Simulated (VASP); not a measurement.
# Bands of FeGe along high-symmetry lines by spin

FeGe, cubic, space group P2₁3 (No. 198), with a = 4.752 Å. Calculated in VASP with the PBEsol+U functional (5 × 5 × 5 k-points). The cell of 8 atoms carries a moment of 9.31 μB. Zero is the Fermi level, the same for both spins.

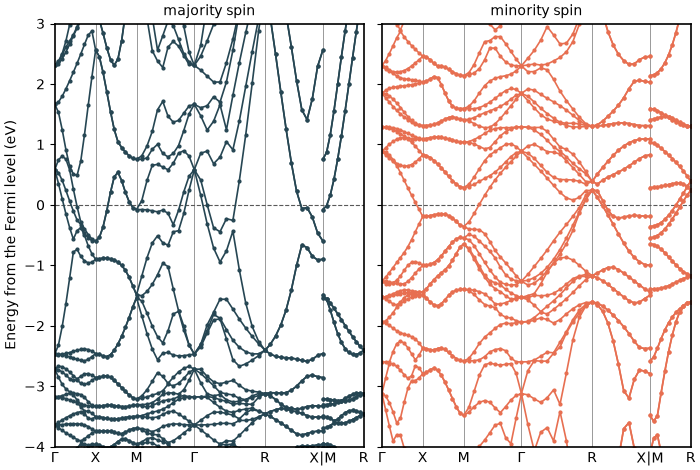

Three majority bands cross the Fermi level. Four minority bands cross the Fermi level. The bands are those of this one magnetic state; whether another order of the moments lies lower isn't tested here. The run leaves out spin–orbit coupling, which splits some of these bands by up to a few tenths of an eV.

Run time: 4.7 min on 4 MPI ranks of Intel Xeon Platinum 8375C at 2.90GHz (Ice Lake), shared host (VASP, SCF and bands, PBEsol+U, spin-polarised, FeGe, 8 atoms, k-mesh 5×5×5, cutoff 410 eV).
